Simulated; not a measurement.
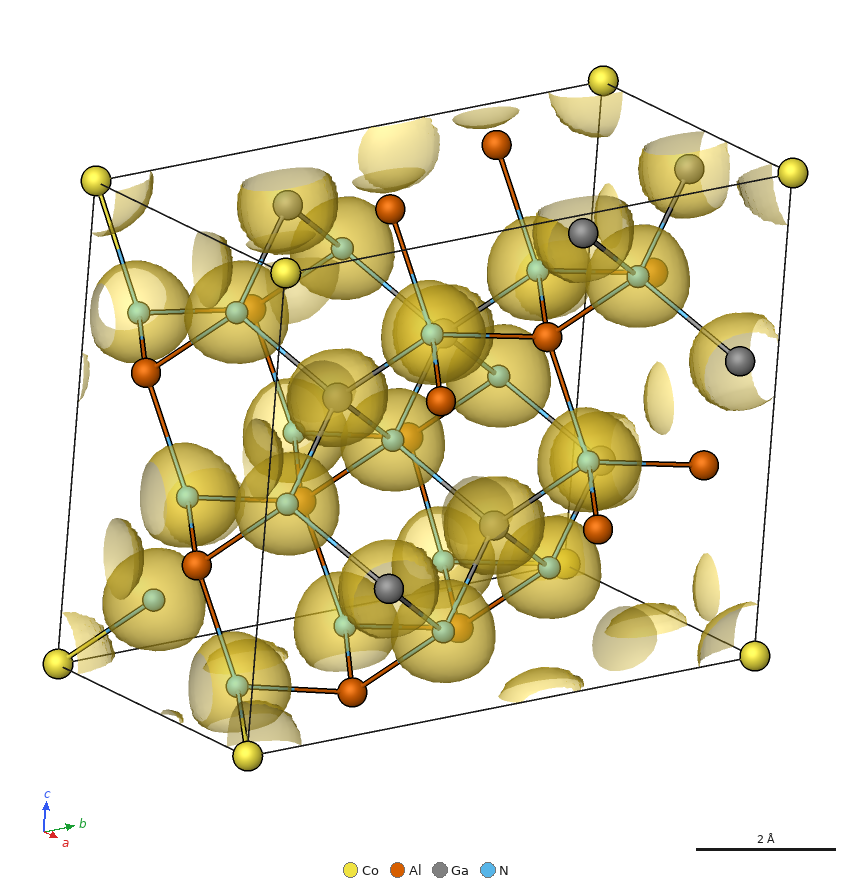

Figure 1: Al₈Ga₉CoN₁₈ (cell charge −1, with a compensating background) (cell with a defect). Isosurface of the valence pseudo-density at 1 e/Å³ (yellow), seen slightly off an axis. Sticks mark near contacts.

Spin-polarised.

All numbers below come from DFT PBE, scalar-relativistic, plane waves, PAW.

In a PAW calculation such maps are meaningful between the atoms, not at the nuclei.

How is the density connected at this value?

Answer. At this value the density breaks into separate islands; it holds about 65 % of the electrons treated as valence (semicore included). It bridges none of the near contacts. It is pinched off along the shortest Al–N (1.88 Å), Ga–N (1.92 Å), Co–N (2.01 Å) and Al–N (1.92 Å) contacts. On the grid the lowest density along these lines, outside the cores, is 0.59 e/Å³ (Al–N, 1.88 Å), 0.77 e/Å³ (Ga–N, 1.92 Å), 0.64 e/Å³ (Co–N, 2.01 Å) and 0.55 e/Å³ (Al–N, 1.92 Å).

A run of the PBE relaxation behind this (36 atoms in its input) took 41 s (wall time) on 4 threads of Arm Neoverse V1, with a peak memory of 1.5 GiB. The host was shared, and the program was a development build.
